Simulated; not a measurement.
## CaF2 (Fluorite, Fm-3m): energy less the reference against strain, fitted and tested on a withheld row

System: CaF2 (Fluorite, Fm-3m), 2 F and 1 Ca in the cell. From the study “CaF2 (Fluorite, Fm-3m): modes against biaxial strain in the (001) plane”.

Method: DFT LDA, scalar-relativistic, plane waves, PAW; PAW set soft_1. Settings shared by all rows: cutoff 420 eV, 8×8×8 k-mesh. The PAW files were made for PBE; the program adapts parts of them to the functional of the run, but their partial waves stay those of PBE, an approximation that was not tested in this session. Only the zone centre was solved, so an instability at another wavevector cannot show here.

Stress is positive in compression; energies are extrapolated to zero smearing, and E0 is that at rest; the axis is the normal of the plane; the edges not held and the atoms are relaxed in each cell.

Computed values, one withheld:

| strain (%) | energy less the reference (meV/atom) |
| --- | --- |
| -4 | 27.88 |
| -3 | 15.44 |
| -2 | 6.78 |
| -1 | 1.68 |
| 0 | 0.00 |
| 1 | 1.65 |
| 2 | 6.35 |
| 3 | 14.06 |
| 4 | ? |

Q: What energy less the reference should the row at strain = 4 % hold? Fit a suitable law to the other rows.

**Law.** Counted from rest, the energy starts with the square of the strain, and a cubic term holds the first anharmonic part. In symbols, E = c2 x² + c3 x³, x in %, with energy less the reference in meV/atom.

**Fit.** Least squares on 7 rows gives c2 = 1.6396 and c3 = -0.025697.

```
strain (%)  computed     fit  computed − fit
        -4     27.88  27.878           0.002
        -3     15.44  15.450          -0.010
        -2      6.78   6.764           0.016
        -1      1.68   1.665           0.015
         1      1.65   1.614           0.036
         2      6.35   6.353          -0.003
         3     14.06  14.063          -0.003
```

The cubic term is negative, so stretching costs less than compression of the same size.

**Prediction.** At strain = 4 % the law predicts 24.589 meV/atom. The computed value is 24.54 meV/atom, 0.049 below the prediction. The row lies beyond the fitted rows, so this is an extrapolation. The miss is 3 times the rms residual of the fit, 0.016.

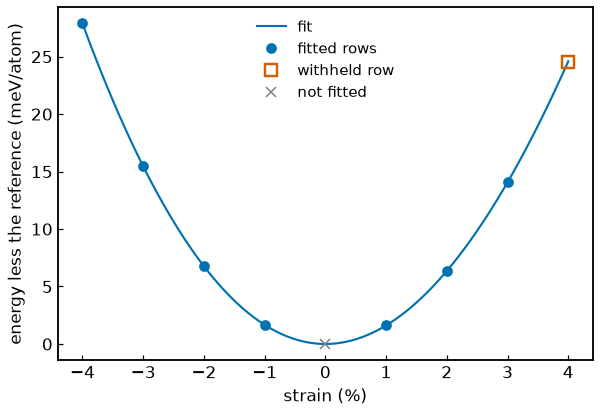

The rows, the fitted law and the withheld row.

Wall times in the study that this comes from, which may hold more runs than are used here (LDA, CaF2, 3 atoms, k-mesh 8×8×8, cutoff 420 eV), all on 4 threads of Intel Xeon at 2.50GHz (Skylake/Cascade Lake), shared host:

| run | runs | wall time |
| --- | --- | --- |
| cell relaxation | 10 | 2.3 to 13 s each |
| DFPT phonons | 9 | 16 to 82 s each |

[Logs are printed without paths, hosts, clocks, repeated set-up lines and the standing remarks that a program may print on its own settings, such as how far it seeks lower states.]

[Hosts, paths, dates, database ids (printed as entryN), source tags and the programs' standing remarks are cut or masked in the printed files.]
